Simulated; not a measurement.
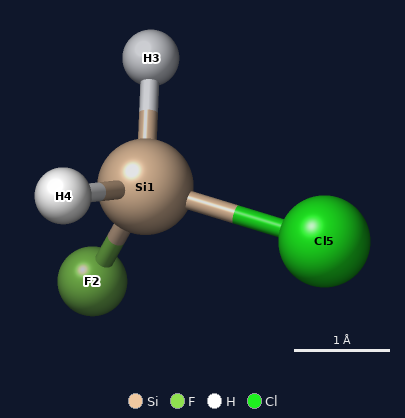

The input geometry (ball-and-stick view, seen at a tilt; atoms are numbered from 1 in the order of the input). Bond lengths as drawn: Cl–Si 2.04 Å, F–Si 1.59 Å and H–Si 1.48 Å.

## SiH2ClF: single-point calculation

SiH2ClF, computed with RKS BLYP-D4/def2-TZVPP.

The geometry comes from this level: PBE0-D4/def2-TZVP.

## Log
```
Functional definition: BLYP
  name "BLYP"
  cite "Becke, Phys. Rev. A 38, 3098 (1988) doi:10.1103/PhysRevA.38.3098"
  cite "Lee, Yang & Parr, Phys. Rev. B 37, 785 (1988) doi:10.1103/PhysRevB.37.785"
  parameter beta = 0.0042
  parameter a = 0.04918
  parameter b = 0.132
  parameter c = 0.2533
  parameter d = 0.349
  exchange = b88_x(beta = beta)
  correlation = lyp_c(a = a, b = b, c = c, d = d)
856 factors; their error is unknown
mean field evaluation 1: about -23151.9453 eV, gradient 3.9e1 eV
mean field evaluation 2: about -23145.5333 eV, gradient 7.9e1 eV
mean field evaluation 4: about -23154.2376 eV, gradient 2.3e0 eV
mean field evaluation 8: about -23154.2482 eV, gradient 4.7e-2 eV
mean field -23154.22320210 eV, -850.9020081810 hartree, gradient 8.0e-5 eV, S^2 0.000000; 0 other end points of the search recorded, 0 dependent functions left out
reference -23154.22349910 eV, -850.9020190956 hartree; 21, 21 occupied and 122, 122 virtual orbitals, 856 factors
Total energy: -23154.41749212 eV, -850.9091482077 hartree
```

The run was set up as follows.

## Input
```yaml
crystal:
  periodic: [false, false, false]
  atoms:
    - {symbol: Si, position_ang: [-0.917487, 0.137232, -0.240488]}
    - {symbol: F, position_ang: [-0.181985, -1.256921, -0.036909]}
    - {symbol: H, position_ang: [-1.304270, 0.254290, -1.659226]}
    - {symbol: H, position_ang: [-2.060084, 0.198665, 0.690544]}
    - {symbol: Cl, position_ang: [0.381366, 1.637674, 0.212870]}
basis:
  gaussian: {orbitals: def2-TZVPP}
hamiltonian: {xc: {name: BLYP}, dispersion: d4}
```

Launch command:
```bash
dft run in.yaml --threads 4 --pin off --events-out ev --progress --plain --max-ram 9574MiB
```

## Key numbers

| quantity | value |
| --- | --- |
| outcome | converged |
| total energy | −23154.4175 eV |
| mean-field energy | −23154.2235 eV |
| dispersion energy | −0.1940 eV |
| SCF solution under orbital rotations | stable |
| hardware | 4 threads of Arm Neoverse V2, 23 GiB of memory available, shared host |
| wall time | 0.6 s (CPU time 2 s) |
| peak memory | 0.42 GiB |
